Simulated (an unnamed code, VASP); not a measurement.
# SnSe: VASP beside the unnamed code

Aim: how closely do two programs agree when they are given the same cell, functional and k mesh?

Main program and level: unnamed code; plane waves, with VASP 6.6.1 beside it; band structure at LDA.

The database entry behind the starting cell differs from later determinations by our own check (a about 1 % short), so it need not match the best structure at ambient conditions.

### Step 1. The structure

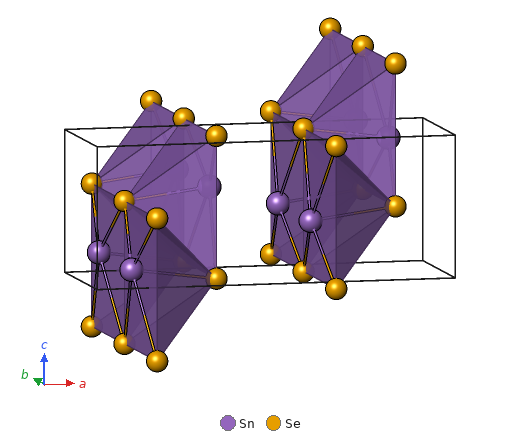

Start, viewed slightly off an axis; tin purple, selenium orange. 1×2×1 cells are drawn. Some periodic images of atoms are drawn too.

Coordinates:

```
Sn Se
1.0
    11.37000    0.00000    0.00000
     0.00000    4.18600    0.00000
     0.00000    0.00000    4.43900
Sn Se
4 4
Cartesian
  1.3496 1.0465 0.4386
  4.3354 3.1395 2.6581
  7.0346 1.0465 1.7809
  10.0204 3.1395 4.0004
  9.7270 1.0465 2.1431
  7.3280 3.1395 4.3626
  4.0420 1.0465 0.0764
  1.6430 3.1395 2.2959
```

### Step 2. VASP: band structure, LDA

Levels along a path test the potential and the projectors away from the mesh points.

Lines of VASP's logs that name or quote its potential files are left out.

The input, INCAR:

```
SYSTEM = SnSe
PREC = Accurate
ENCUT = 400
EDIFF = 1E-06
NELM = 100
ISMEAR = 0
SIGMA = 0.02
LREAL = .FALSE.
ALGO = Normal
GGA = CA
NBANDS = 61
LORBIT = 11
LWAVE = .FALSE.
LCHARG = .FALSE.
KPAR = 2
NCORE = 4
```

The input, POSCAR:

```
SnSe
1.0
   11.3700000000      0.0000000000      0.0000000000
    0.0000000000      4.1860000000      0.0000000000
    0.0000000000      0.0000000000      4.4390000000
Sn Se
4 4
Direct
    0.1187000000      0.2500000000      0.0988000000
    0.3813000000      0.7500000000      0.5988000000
    0.6187000000      0.2500000000      0.4012000000
    0.8813000000      0.7500000000      0.9012000000
    0.8555000000      0.2500000000      0.4828000000
    0.6445000000      0.7500000000      0.9828000000
    0.3555000000      0.2500000000      0.0172000000
    0.1445000000      0.7500000000      0.5172000000
```

The input, KPOINTS:

```
Automatic mesh
0
Gamma
2 4 3
0 0 0
```

The input, KPOINTS_OPT:

```
Line mode
12
Line-mode
Reciprocal
  0.00000000   0.00000000   0.00000000 GAMMA
  0.00000000   0.50000000   0.00000000 X

  0.00000000   0.50000000   0.00000000 X
  0.00000000   0.50000000   0.50000000 S

  0.00000000   0.50000000   0.50000000 S
  0.00000000   0.00000000   0.50000000 Y

  0.00000000   0.00000000   0.50000000 Y
  0.00000000   0.00000000   0.00000000 GAMMA

  0.00000000   0.00000000   0.00000000 GAMMA
  0.50000000   0.00000000   0.00000000 Z

  0.50000000   0.00000000   0.00000000 Z
  0.50000000   0.50000000   0.00000000 U

  0.50000000   0.50000000   0.00000000 U
  0.50000000   0.50000000   0.50000000 R

  0.50000000   0.50000000   0.50000000 R
  0.50000000   0.00000000   0.50000000 T

  0.50000000   0.00000000   0.50000000 T
  0.50000000   0.00000000   0.00000000 Z

  0.00000000   0.00000000   0.50000000 Y
  0.50000000   0.00000000   0.50000000 T

  0.50000000   0.50000000   0.00000000 U
  0.00000000   0.50000000   0.00000000 X

  0.00000000   0.50000000   0.50000000 S
  0.50000000   0.50000000   0.50000000 R
```

Potentials, in the order of the species: Sn_d and Se (PBE family, release 64).

On the command line:

```bash
> mpirun -np 8 vasp_std
```

Numbers of over 12 decimals in the logs are rounded to 6 here.

What it wrote:

```text
[banner, memory and clock lines left out]
running    8 mpi-ranks, on    1 nodes
 distrk:  each k-point on    4 cores,    2 groups
 distr:  one band on    4 cores,    1 groups

 POSCAR found type information on POSCAR SnSe
 POSCAR found :  2 types and       8 ions
|                                                                             |
|               ----> ADVICE to this user running VASP <----                  |
|                                                                             |
|     You enforced a specific xc type in the INCAR file but a different       |
|     [... a line on the potential file left out ...]
|     I HOPE YOU KNOW WHAT YOU ARE DOING!                                     |
|                                                                             |

 LDA part: xc-table for (Slater(with rela. corr.)+CA(PZ))
 , standard interpolation
 POSCAR, INCAR and KPOINTS ok, starting setup
 FFT: planning ... GRIDC
 FFT: planning ... GRID_SOFT
 FFT: planning ... GRID
 WAVECAR not read
 entering main loop
       N       E                     dE             d eps       ncg     rms          rms(c)
DAV:   1     0.786360274381E+03    0.78636E+03   -0.30327E+04  1607   0.144E+03
DAV:   2     0.102431981891E+03   -0.68393E+03   -0.64403E+03  1472   0.453E+02
DAV:   3    -0.300689869618E+02   -0.13250E+03   -0.12640E+03  1663   0.163E+02
DAV:   4    -0.387752651989E+02   -0.87063E+01   -0.85978E+01  1712   0.443E+01
DAV:   5    -0.389977699765E+02   -0.22250E+00   -0.22233E+00  1696   0.782E+00    0.633E+00
DAV:   6    -0.382092212070E+02    0.78855E+00   -0.83298E-01  1991   0.587E+00    0.381E+00
DAV:   7    -0.381812612696E+02    0.27960E-01   -0.49583E-01  1979   0.246E+00    0.141E+00
DAV:   8    -0.381726537149E+02    0.86076E-02   -0.40938E-02  1929   0.119E+00    0.368E-01
DAV:   9    -0.381721703231E+02    0.48339E-03   -0.56256E-03  1747   0.442E-01    0.101E-01
DAV:  10    -0.381721203556E+02    0.49967E-04   -0.74473E-04  1932   0.152E-01    0.479E-02
DAV:  11    -0.381721446051E+02   -0.24250E-04   -0.17030E-04  1995   0.640E-02    0.250E-02
DAV:  12    -0.381721286365E+02    0.15969E-04   -0.36717E-05  1972   0.391E-02    0.666E-03
DAV:  13    -0.381721292268E+02   -0.59029E-06   -0.61428E-06  1416   0.817E-03
   1 F= -.38172129E+02 E0= -.38172129E+02  d E =-.512021E-28
 Start KPOINTS_OPT (optional k-point list driver)
k-point batch [1-12\144]
       N       E                     dE             ncg
DAV:   1     0.227252451652E+04   -0.76582E+04     1625
DAV:   2    -0.590895285958E+04   -0.81815E+04     1464
DAV:   3    -0.749377553404E+04   -0.15848E+04     1634
DAV:   4    -0.759951303544E+04   -0.10574E+03     1728
DAV:   5    -0.760228145882E+04   -0.27684E+01     1720
DAV:   6    -0.760237652695E+04   -0.95068E-01     1970
DAV:   7    -0.760237938297E+04   -0.28560E-02     2064
DAV:   8    -0.760237941279E+04   -0.29821E-04     1971
DAV:   9    -0.760237941359E+04   -0.80121E-06     1160
[...]
k-point batch [133-144\144]
       N       E                     dE             ncg
DAV:   1     0.208155185946E+04   -0.25380E+05     1593
DAV:   2    -0.626571376524E+04   -0.83473E+04     1472
DAV:   3    -0.781412909506E+04   -0.15484E+04     1811
DAV:   4    -0.790465802694E+04   -0.90529E+02     1752
DAV:   5    -0.790691709376E+04   -0.22591E+01     1696
DAV:   6    -0.790700513398E+04   -0.88040E-01     2031
DAV:   7    -0.790700721269E+04   -0.20787E-02     1960
DAV:   8    -0.790700724438E+04   -0.31694E-04     2079
DAV:   9    -0.790700724517E+04   -0.78231E-06     1112
```

Hardware: 8 MPI ranks of Intel Xeon 6975P-C (Granite Rapids), shared host.

From OUTCAR (step 2):

```text
ion  position               nearest neighbor table
   1  0.119  0.250  0.099-   7 2.72   8 2.81   8 2.81   4 3.53   4 3.53
   2  0.381  0.750  0.599-   8 2.72   7 2.81   7 2.81   3 3.53   3 3.53
   3  0.619  0.250  0.401-   5 2.72   6 2.81   6 2.81   2 3.53   2 3.53
   4  0.881  0.750  0.901-   6 2.72   5 2.81   5 2.81   1 3.53   1 3.53
   5  0.855  0.250  0.483-   3 2.72   4 2.81   4 2.81
   6  0.645  0.750  0.983-   4 2.72   3 2.81   3 2.81
   7  0.355  0.250  0.017-   1 2.72   2 2.81   2 2.81
   8  0.145  0.750  0.517-   2 2.72   1 2.81   1 2.81

  LATTYP: Found a simple orthorhombic cell.
 ALAT       =     4.1860000000
 B/A-ratio  =     1.0604395604
 C/A-ratio  =     2.7161968466

 Subroutine GETGRP returns: Found  8 space group operations
 (whereof  2 operations were pure point group operations)

The static configuration has the point symmetry S_2 .
 The point group associated with its full space group is D_2h.

 Found     12 irreducible k-points:

   k-points           NKPTS =     12   k-points in BZ     NKDIM =     12   number of bands    NBANDS=     61

   dimension x,y,z NGX =    80 NGY =   28 NGZ =   30
   dimension x,y,z NGXF=   160 NGYF=   56 NGZF=   60

   ENCUT  =  400.0 eV  29.40 Ry    5.42 a.u.  18.54  6.83  7.24*2*pi/ulx,y,z

   NELECT =      80.0000    total number of electrons

 k-points in reciprocal lattice and weights: Automatic mesh
   0.00000000  0.00000000  0.00000000       0.042
   0.50000000  0.00000000  0.00000000       0.042
   0.00000000  0.25000000  0.00000000       0.083
   0.50000000  0.25000000  0.00000000       0.083
   0.00000000  0.50000000  0.00000000       0.042
   0.50000000  0.50000000  0.00000000       0.042
   0.00000000  0.00000000  0.33333333       0.083
   0.50000000  0.00000000  0.33333333       0.083
   0.00000000  0.25000000  0.33333333       0.167
   0.50000000  0.25000000  0.33333333       0.167
   0.00000000  0.50000000  0.33333333       0.083
   0.50000000  0.50000000  0.33333333       0.083

 average (electrostatic) potential at core
       1-101.1847       2-101.1847       3-101.1847       4-101.1847       5 -52.4540
       6 -52.4540       7 -52.4540       8 -52.4540

 E-fermi :   5.4092

 k-point     1 :       0.0000    0.0000    0.0000
  band No.  band energies     occupation
    ...
     36       3.4970      2.00000
     37       3.7182      2.00000
     38       4.1350      2.00000
     39       4.5651      2.00000
     40       4.7258      2.00000
     41       5.9246      0.00000
     42       8.0291      0.00000
     43       8.1916      0.00000
     44       8.2374      0.00000
     45       8.4546      0.00000
    ...

 k-point     2 :       0.5000    0.0000    0.0000
  band No.  band energies     occupation
    ...
     36       3.1806      2.00000
     37       3.4172      2.00000
     38       3.4172      2.00000
     39       4.6970      2.00000
     40       4.6970      2.00000
     41       7.7733      0.00000
     42       7.7733      0.00000
     43       7.9676      0.00000
     44       7.9676      0.00000
     45       8.8587      0.00000
    ...

 k-point     3 :       0.0000    0.2500    0.0000
  band No.  band energies     occupation
    ...
     36       3.6291      2.00000
     37       3.7804      2.00000
     38       4.4074      2.00000
     39       4.5644      2.00000
     40       4.9683      2.00000
     41       6.1547      0.00000
     42       6.3614      0.00000
     43       7.4756      0.00000
     44       7.6860      0.00000
     45       7.6866      0.00000
    ...

  Total        0.5700716     -3.5728227     -3.5940211      0.0000000      0.0000000      0.0000000
  in kB        4.3230988    -27.0942549    -27.2550118      0.0000000      0.0000000      0.0000000
  external PRESSURE =     -16.6753893 kB  Pullay stress =       0.0000000 kB

  energy-cutoff  :      400.00
  volume of cell :      211.27
      direct lattice vectors                 reciprocal lattice vectors
    11.370000000  0.000000000  0.000000000     0.087950748  0.000000000  0.000000000
     0.000000000  4.186000000  0.000000000     0.000000000  0.238891543  0.000000000
     0.000000000  0.000000000  4.439000000     0.000000000  0.000000000  0.225275963

 POSITION                                       TOTAL-FORCE (eV/Angst)
 -----------------------------------------------------------------------------------
      1.34962      1.04650      0.43857        -0.077080      0.000000      0.102378
      4.33538      3.13950      2.65807         0.077080      0.000000      0.102378
      7.03462      1.04650      1.78093        -0.077080      0.000000     -0.102378
     10.02038      3.13950      4.00043         0.077080     -0.000000     -0.102378
      9.72703      1.04650      2.14315         0.244584     -0.000000      0.103708
      7.32797      3.13950      4.36265        -0.244584     -0.000000      0.103708
      4.04203      1.04650      0.07635         0.244584     -0.000000     -0.103708
      1.64297      3.13950      2.29585        -0.244584     -0.000000     -0.103708
 -----------------------------------------------------------------------------------
    total drift:                                0.000000      0.000000     -0.000000

  FREE ENERGIE OF THE ION-ELECTRON SYSTEM (eV)
  ---------------------------------------------------
  free  energy   TOTEN  =       -38.1721292268 eV

  energy  without entropy=      -38.1721292268  energy(sigma->0) =      -38.17212923

 total charge
# of ion       s       p       d       tot
------------------------------------------
    1        1.335   0.771  10.003  12.108
    2        1.335   0.771  10.003  12.108
    3        1.335   0.771  10.003  12.108
    4        1.335   0.771  10.003  12.108
    5        1.480   2.308   0.026   3.814
    6        1.480   2.308   0.026   3.814
    7        1.480   2.308   0.026   3.814
    8        1.480   2.308   0.026   3.814
--------------------------------------------------
tot         11.262  12.316  40.112  63.690

[... 3 further parts left out ...]
```

The run ends at a pressure of -1.67 GPa, with forces up to 0.27 eV/Å.

(Part 1 of 2 ends here.)

[Lines on the potential files, build, host, timing and source positions are cut from VASP's logs without a mark.]

[Logs are printed without paths, hosts, clocks, repeated set-up lines and the standing remarks that a program may print on its own settings, such as how far it seeks lower states.]

[Hosts, paths, dates, database ids (printed as entryN), source tags and the programs' standing remarks are cut or masked in the printed files.]
